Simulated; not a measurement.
# Phonons of CaIn under compression and expansion

CaIn, cubic, space group Pm3̄m (No. 221); a = 3.792 Å. Phonons computed with PBEsol in the unnamed code at this volume V and at 0.97 and 1.03 V.

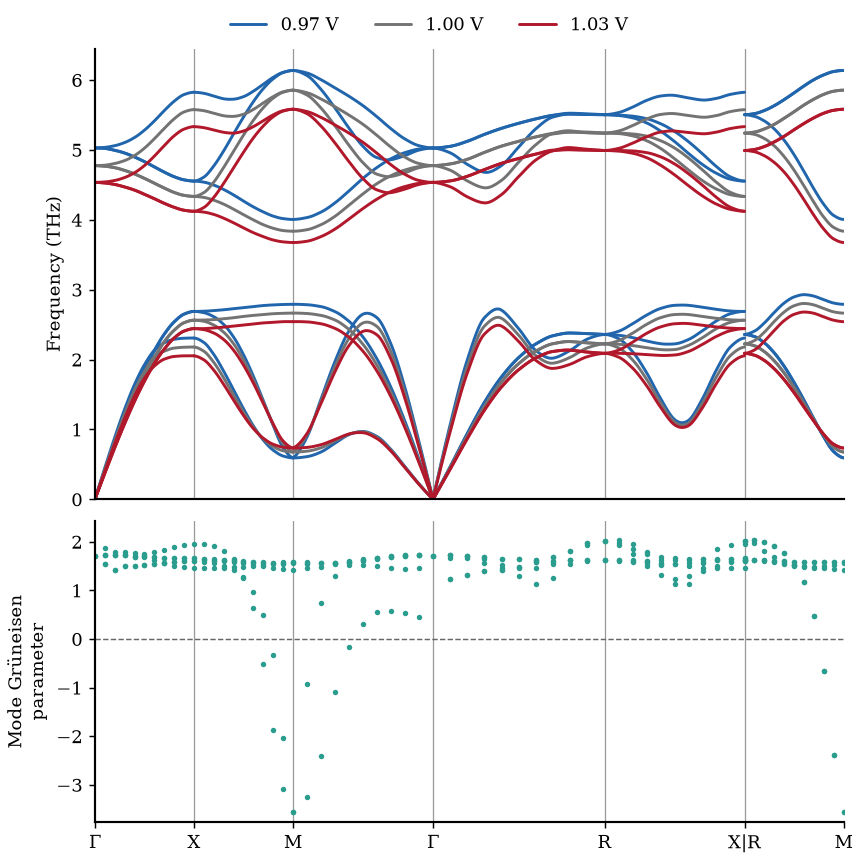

From 97 to 103 % of the volume the highest frequency goes from 6.14 THz to 5.58 THz. Not every branch softens on expansion: branch 2 between M and Γ, about 10 % of the way from M hardens. The lower panel gives the mode Grüneisen parameters, −d ln ω / d ln V, one dot for each branch and wavevector. Their median on this path is 1.60. The lowest, −3.5, is negative: that mode hardens when the crystal expands.

The run says nothing on whether this crystal structure is the stable one.

Measured cost of this study's runs, whether or not they are used above (unnamed code, PBEsol, CaIn, 2 atoms, cutoff 420 eV), all on 4 threads of Arm Neoverse V2, shared host:

| run | k-mesh | q-mesh | runs | wall time |
| --- | --- | --- | --- | --- |
| SCF | 6×6×6 | – | 1 | 0.54 s |
| cell relaxation | 12×12×12 | – | 2 | 2.5 to 4.4 s each |
| DFPT phonons | 12×12×12 | – | 1 | 10 s |
| DFPT phonons | 12×12×12 | 4×4×4 | 3 | 5 min each |
| SCF | 12×12×12 | – | 2 | 1.2 s each |
